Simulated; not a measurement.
# The substitutional impurity Cl_O in SiO2 (P3_221) at charge 0, part 2 of 2

How does the lattice of SiO2 (P3_221) respond to Cl_O at charge 0, and which states lie at the filling edge? The model is a cell of 72 host atoms with 1 O taken out and 1 Cl put in.

Plane-wave PAW DFT, PBEsol; relaxation and single points of a defect supercell.

So far: The structure; Relaxation, PBEsol.

## (2) Relaxation, PBEsol (continued)

Level of this step: plane-wave PAW DFT, PBEsol; relaxation of all atoms of a defect supercell.

The steps of the relaxation:

```tsv
step	energy less that of the first step (eV)	largest force component (eV/Å)
1	0.0000	16.0913
2	-7.6744	7.0712
3	-10.8559	1.3650
4	-11.4946	0.7380
5	-11.7199	0.4939
6	-11.7919	0.4119
7	-11.9337	0.3341
8	-12.0558	0.3547
9	-12.1734	0.4094
10	-12.3059	0.7089
11	-12.2965	1.0281
12	-12.3644	0.3408
13	-12.3861	0.2219
14	-12.3833	0.2861
15	-12.4035	0.0553
16	-12.4048	0.0396
17	-12.4044	0.0651
18	-12.4059	0.0192
```

Relaxation steps 11, 14, 17 were tried and not accepted.

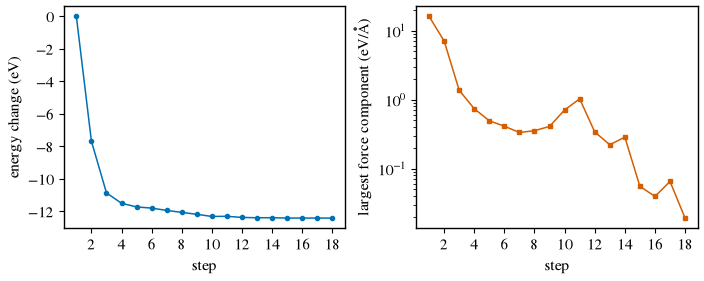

Energy and largest force along the relaxation.

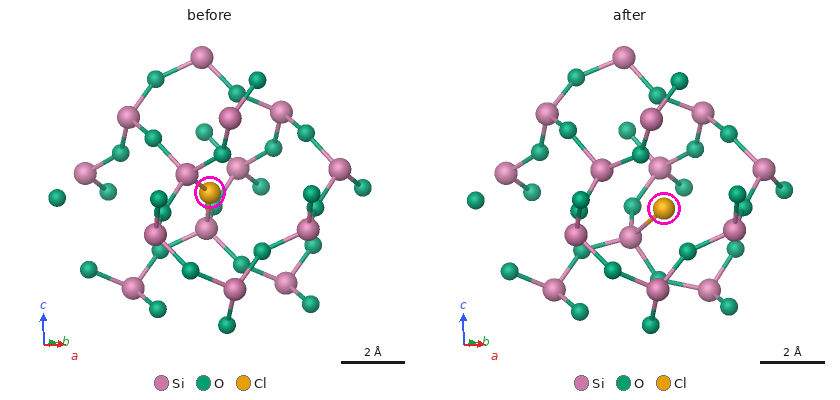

Before and after: the atoms that start within 5 Å of the centre. Cl5, which moves most, is ringed if it is among them. Bonds to atoms that aren't drawn are left out.

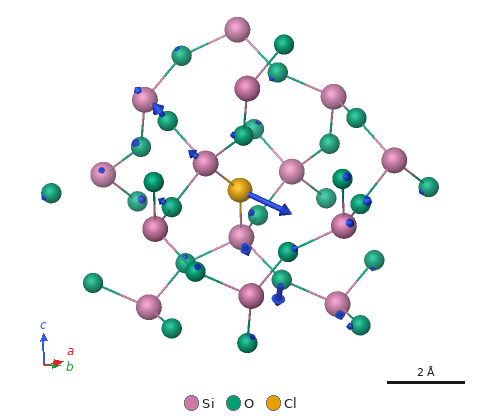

Displacements in the relaxation from the typed sites near the centre, exaggerated, the mean shift taken out; the longest in the cell stands for 1.12 Å. Bonds to atoms that aren't drawn are left out.

The atoms that moved most (Å, from the sites as typed, ahead of the random displacement, the mean shift of all atoms taken out):

```tsv
atom	dx	dy	dz	length
Cl5	0.743	0.675	-0.489	1.116
O27	-0.541	0.238	-0.442	0.738
O15	0.050	-0.311	0.279	0.420
O26	0.040	0.276	-0.209	0.348
Si21	-0.140	0.198	-0.242	0.343
Si11	-0.145	-0.152	0.166	0.268
O61	0.241	0.009	0.044	0.245
Si55	-0.112	0.117	-0.170	0.235
```

The largest force component ends at 0.0192 eV/Å, within the tolerance of 0.02 eV/Å. The energy fell by 12.41 eV, counted from the randomly displaced start.

Neighbours of Cl5 at the end:

```tsv
atom	distance (Å)
Si21	2.047
Si11	2.598
O27	2.745
O61	2.787
O17	2.883
O25	2.956
O40	3.000
O69	3.114
O4	3.130
```

Among the bonds that opened: Si11–Cl5 1.62 to 2.60 Å.

## (3) Single point

The relaxed structure is kept and the sampling changed to a 2×2×2 shifted mesh. This run also reports how far each state near the gap is spread, and the spin density at the nuclei.

The sampling is now a 2×2×2 shifted mesh.

File q0_M1.point/input.yaml:

```yaml
crystal:
  checkpoint: "../q0_M1.relax.run"
  host: checkpoint
basis:
  ecutwfc: 420
  xc_grid: 2
hamiltonian:
  xc: pbesol
kpoints:
  mp_grid: { grid: [2, 2, 2], shift: [0.5, 0.5, 0.5] }
magnetization:
  spin_polarized: true
  initial_magnetization: 1
  spin_locking: { lock_magnetization: hard }
scf:
  occupations: { method: fermi_dirac, width: 0.01 }
  max_iter: 60
output:
  forces: true
  eigenvalues: true
  charged_corrections:
    epsilon: [2.49, 2.49, 2.52]
    static_epsilon: [4.62, 4.62, 4.85]
    defect_position: [0.293451, 0.427731, 0.440576]
  eigenstates: { localisation: true }
  populations: true
  efg: {}
  band_densities: [{ bands: [v1, v1] }, { bands: [c1, c1] }]
  write_density: true
  write_potential: true
  volumetric_format: npy
checkpoint:
  read: "../q0_M1.relax.run"
  write: "../q0_M1.point.run"
  compress: false
  write_wavefunctions: false
  write_every: 100000
```

Command:

```
$ dft run input.yaml --threads 8 --pin off --max-ram 22609MiB --backend cpu --events-out ev --progress --plain --runs-dir out
```

Numbers of over 12 decimals in the logs are rounded to 6 here.

The program printed:

```text
[...]
crystal.checkpoint: the structure is that of <dir>, a `relax` run, at its step 18: its result, under pbesol at a charge of 0 e; 72 atoms read, 0 with a starting moment; crystal.structure_sha256 for this input is
[...]
Crystal: 72 atoms, lattice volume = 922.944 Å³
Basis set: ecut = 420 eV, 18049 PW (Γ), exchange–correlation on 144×144×150 points (8 copies of the dense FFT grid, shifted against one another)
Bands: 265, of which v1, the nominal top of the filled ones, is band 193 counted from 1 (192 counted from 0)
Symmetry: 1 space group operations
[...]
k-points: 4 of 8 (time reversal used)
[...]
Stability of the state it starts from, as read at its close in the collinear treatment: not read negative (Ritz values of 1 − χ₀K, real part plus size of imaginary part, from 1.0 to 1.3, by its mixing steps under no symmetry); [...]
Starting moments: Σ|m| = 1 μB on 72 of 72 sites; this step starts from the density that it was given
[...]
iter 1 solved again at ethr=3.13e-7 eV; its pass at ethr=3.10e-3 eV (dr2=1.21e-3 eV) is discarded
[...]
SCF iter   5: F=-42415.178316 eV  HF=-42415.178316 eV  |F-HF|=1.15e-8  |Δ(HF+E_count)|=   4.05e-8  Δρ=1.15e-6 (↑1.15e-6 ↓1.03e-6)  dr2=3.44e-8  dr2_m=5.06e-10  M=1.000 μB ∫|m|=1.039 μB  ethr=2.60e-11  ⟨swp⟩=12.4  Hψ=13730  notcnv=0
SCF 1 converged in 5 iterations: F = -42415.178316 eV  dr2 = 3.44e-8
[...]
SCF converged after 5 iterations
Magnetization: 1.0000 μB (193.0000 up, 192.0000 down)
Absolute magnetization: 1.0401 μB (∫|ρ↑−ρ↓|, with the PAW one-centre terms)
[...]
Per-site moments (μB) at R_I (Å): [(5.54352697199767e-5, 0.666289), (2.7765462511491765e-5, 0.668298), (0.00329359, 0.666462), [... 69 left out ...]
Free energy (F): -42415.178316 eV
[...]
Internal energy: -42415.178316 eV  (E = F + TS)
E sigma→0 (E₀):  -42415.178316 eV
Fermi energy:    6.776238 (↑ 7.344040, ↓ 4.988275) eV
[...]
--- Forces (eV/Å), atoms counted from 1 ---
  atom   1  Si    -0.00569717    -0.00091626    -0.00014747
  atom   2  Si     0.00203072    -0.00465299    -0.00680673
  [... 1 atom left out ...]
  atom   4  O     -0.00218728     0.00418584     0.00908812
  atom   5  Cl     0.01941661    -0.00405363     0.01403913
  [... 1 atom left out ...]
  atom   7  O     -0.00865573     0.00896438     0.00364347
  [... 3 atoms left out ...]
  atom  11  Si     0.01304117    -0.02763611     0.01254469
  [... 3 atoms left out ...]
  atom  15  O      0.01374992     0.00397072    -0.02060399
  [... 1 atom left out ...]
  atom  17  O     -0.01136295     0.01561462    -0.01458718
  [... 3 atoms left out ...]
  atom  21  Si    -0.01359632    -0.00336208    -0.01809571
  [... 3 atoms left out ...]
  atom  25  O     -0.00138919     0.00117692     0.01014959
  [... 1 atom left out ...]
  atom  27  O     -0.00541348    -0.00334187    -0.00202581
  [... 8 atoms left out ...]
  atom  36  O      0.01035765    -0.00357394    -0.00666716
  [... 36 atoms left out ...]
  max |Σ_I F_I| component: 4.31e-5 eV/Å
--- PAW observables at the nuclei: V_zz in 10²¹ V/m², potentials from the cell's mean, atoms counted from 1 ---
  [... 6 lines on atoms farther from the defect left out ...]
  atom   4  O  V_zz =    +9.426429   η = 0.1033   by run symmetry: allowed
            electrostatic potential = -618.479241 V   contact ρ = 2140.371052 e/Å³   contact ρ_s (e/Å³): all electrons +0.045406, valence +0.047232
  atom   5  Cl V_zz =   +15.922905   η = 0.5218   by run symmetry: allowed
[...]
atom   7  O  V_zz =    +9.162040   η = 0.1300   by run symmetry: allowed
[...]
atom  11  Si V_zz =    -2.280327   η = 0.6669   by run symmetry: allowed
[...]
atom  15  O  V_zz =    +7.264216   η = 0.5959   by run symmetry: allowed
[...]
atom  17  O  V_zz =    +9.224589   η = 0.1463   by run symmetry: allowed
[...]
atom  21  Si V_zz =    +3.557110   η = 0.2378   by run symmetry: allowed
[...]
atom  25  O  V_zz =    +9.279416   η = 0.1413   by run symmetry: allowed
[...]
atom  27  O  V_zz =    +8.519006   η = 0.4414   by run symmetry: allowed
[...]
atom  36  O  V_zz =    +9.083395   η = 0.2464   by run symmetry: allowed
[...]
--- Band table (eV; the first three rows and the last of 8) ---
[...]
[... further k-points left out ...]
--- Löwdin populations: 72 sites ---
  site symbol       q [e]    m [muB]
     0     Si      2.2323     0.0007
     1     Si      2.2350     0.0003
  [... 1 atom left out ...]
     3      O      6.7558     0.0012
     4     Cl      7.0939     0.0943
  [... 1 atom left out ...]
     6      O      6.7615     0.0304
  [... 3 atoms left out ...]
    10     Si      2.7389     0.6583
  [... 3 atoms left out ...]
    14      O      6.7487     0.0916
  [... 1 atom left out ...]
    16      O      6.7731     0.0167
  [... 3 atoms left out ...]
    20     Si      2.3783    -0.0008
  [... 3 atoms left out ...]
    24      O      6.7609    -0.0002
  [... 1 atom left out ...]
    26      O      6.7698     0.0013
  [... 8 atoms left out ...]
    35      O      6.7725     0.0015
  [... 36 atoms left out ...]
  spilling = 0.013723 (of n_electrons = 385.000000)
--- Band densities, each state counted as filled ---
  window                                       electrons  max residual (eV)  cut levels
  bands: [v1, v1]                    1.000000 + 1.000000             2.0e-4           0
  bands: [c1, c1]                    1.000000 + 1.000000             2.1e-4           0
```

Wall time 96 s (8 threads of Arm Neoverse V2, shared host); peak memory 8 GiB; 11 min of CPU time.

Under PBEsol at a 2×2×2 shifted mesh the largest force component on this structure is 0.03 eV/Å.

From eigenstates.tsv, first k-point; energies on the run's zero. The participation number counts the atoms that a state is spread over, of 72; bands count from 0.

```tsv
spin	band	energy (eV)	occupation	participation	largest share on	share
down	186	2.271	1.00	38.5	O43	0.05
down	187	2.309	1.00	39.5	O42	0.05
down	188	2.336	1.00	35.2	O61	0.05
down	189	2.361	1.00	32.9	Cl5	0.08
down	190	2.455	1.00	20.3	O17	0.12
down	191	2.486	1.00	18.7	O18	0.11
down	192	7.531	0.00	3.9	Si11	0.47
down	193	9.056	0.00	65.4	Cl5	0.02
down	194	9.467	0.00	29.1	Si21	0.11
down	195	9.721	0.00	57.2	O8	0.03
down	196	9.814	0.00	54.9	O60	0.04
up	187	2.304	1.00	38.9	O42	0.05
up	188	2.329	1.00	35.2	O71	0.05
up	189	2.349	1.00	35.4	Cl5	0.06
up	190	2.432	1.00	22.1	O17	0.12
up	191	2.466	1.00	23.4	O18	0.10
up	192	6.066	1.00	3.5	Si11	0.49
up	193	9.013	0.00	66.0	Si21	0.02
up	194	9.410	0.00	25.7	Si21	0.12
up	195	9.703	0.00	57.6	O13	0.03
up	196	9.780	0.00	55.8	O49	0.03
up	197	10.105	0.00	36.2	Si21	0.08
```

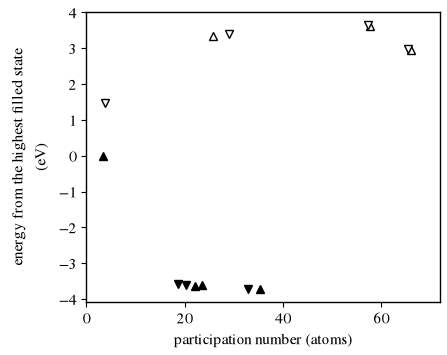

States next to the filling edge at the first k-point: energy against spread. Filled marks are occupied, open marks empty; triangles up and down are the spins.

Under PBEsol at the first k-point of a 2×2×2 shifted mesh, the highest filled state is spin up, spread over 3 of 72 atoms, and the lowest empty one, 1.46 eV above it, is spin down, spread over 4 of 72 atoms.

Valence electrons by atom (Löwdin), nearest atoms first, with the excess over far atoms of the same element, which can also hold differences between inequivalent host sites (the log counts sites from 0):

```tsv
atom	distance from the centre (Å)	electrons	excess
Cl5	1.12	7.094	-
Si11	1.79	2.739	0.503
Si21	1.95	2.378	0.142
O4	2.60	6.756	-0.017
O17	2.64	6.773	0.000
O25	2.70	6.761	-0.012
O7	2.71	6.762	-0.011
O15	3.07	6.749	-0.024
```

The largest moments in the atoms' spheres: Si11 0.10, Cl5 0.08, O15 0.08, O7 0.03, O17 0.02, O53 0.00 μB.

Isotropic hyperfine couplings from the contact spin densities (Fermi contact term with core polarisation, no dipolar part), the largest:

```tsv
atom	isotope	distance from the centre (Å)	contact spin density (e/Å³)	A (MHz)
Si11	29Si	1.79	9.71	-1278.5
O7	17O	2.71	1.07	-96.4
Cl5	35Cl	1.12	1.37	89.3
O15	17O	3.07	0.641	-57.6
O17	17O	2.64	0.488	-43.8
Si3	29Si	4.12	0.322	-42.4
Si46	29Si	4.21	0.137	-18.0
O53	17O	3.44	0.112	-10.0
Si10	29Si	3.68	-0.0465	6.1
O23	17O	4.94	0.0463	-4.2
```

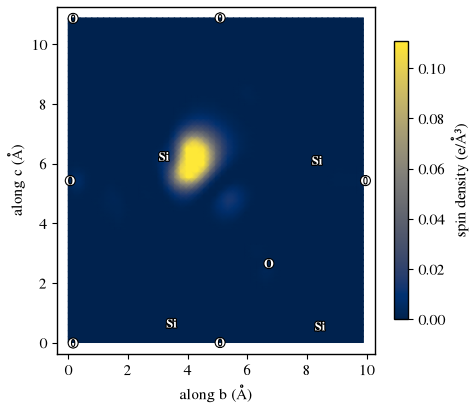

Spin density in the bc plane at fractional x = 0.294, through the centre, with atoms of Si and O within 0.45 Å of it.

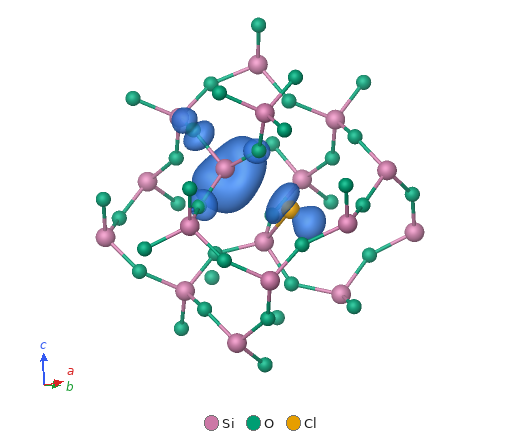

Surface of spin density = 0.025 e/Å³, which holds about 70 % of the integral of its size. Atoms within 5.5 Å of the centre are drawn. Bonds to atoms that aren't drawn are left out.

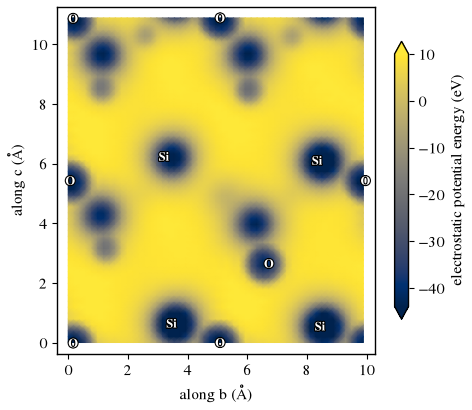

Electrostatic potential energy in the bc plane at fractional x = 0.294, through the centre, with atoms of Si and O within 0.45 Å of it. With pseudopotentials it is smooth inside the atoms' cores, unlike the true potential.

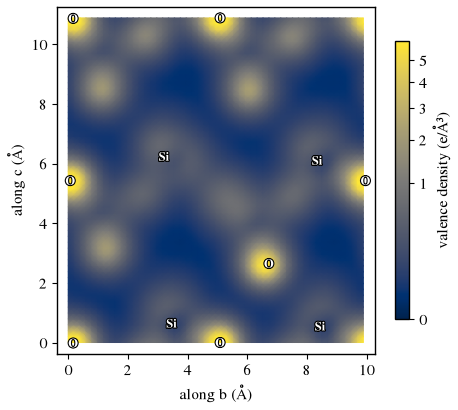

Valence density in the bc plane at fractional x = 0.294, through the centre, with atoms of Si and O within 0.45 Å of it. It is the smooth field of the valence electrons, not physical close to the nuclei. The colour scale is stretched toward low values.

From the caveats of place-levels on the PBEsol run of this state at a 2×2×2 shifted mesh, each cut to its opening words:

- charge 0 (1 μB): its displacements don't fall off away from the defect: farther atoms stand 0.095 Å off the host's places
- charge 0 (1 μB): flagged: stability check not made

## (4) Summary of results

```
charge                                                                 : 0
total moment                                                           : 1.00 μB, locked in the input
energy gained in the first finished relaxation of this state as set up : 12.41 eV, from the randomly displaced start
largest displacement from the ideal sites                              : 1.12 Å
neighbours of Cl5                                                      : Si 2.05, Si 2.60, O 2.75, O 2.79, O 2.88, O 2.96, O 3.00 Å
move of Cl5 off its site                                               : 1.12 Å
highest filled state at the first k-point                              : spin up, spread over 3 of 72 atoms
lowest empty state at the first k-point                                : 1.46 eV above it, spin down, spread over 4 of 72 atoms
largest contact hyperfine coupling                                     : -1279 MHz (29Si, Si11)
```

In words: At charge 0 the cell relaxes by 12.41 eV from its start (a figure that depends in part on that start) in its first finished relaxation; after the last one (PBEsol) atoms stand up to 1.12 Å from the ideal sites; at the first k-point the highest filled state is spread over 3 of 72 atoms and the lowest empty one lies 1.46 eV above it. place-levels (PBEsol) holds charge 0 at 1 μB, and puts (+1/0) at 4.61 eV above the valence top, with a gap of 5.72 eV. The energy fell by 12.406 eV from the randomly displaced start; against the sites as typed, Cl5 ends farthest off, by 1.12 Å, once the mean shift is taken out. Cl5 ends 1.12 Å from where it was put, so the defect's name tells the start alone. Limits: PBEsol makes the gap too small and tends to spread out bound carriers.

[Logs are printed without paths, hosts, clocks, repeated set-up lines and the standing remarks that a program may print on its own settings, such as how far it seeks lower states.]

[Hosts, paths, dates, database ids (printed as entryN), source tags and the programs' standing remarks are cut or masked in the printed files.]

[A defect's name tells the site on which it was built; relaxed atoms can leave that site.]

[For some hosts the program warned that the k-mesh of the response run may be too coarse for force constants and the static dielectric constant; such warnings are not shown here.]
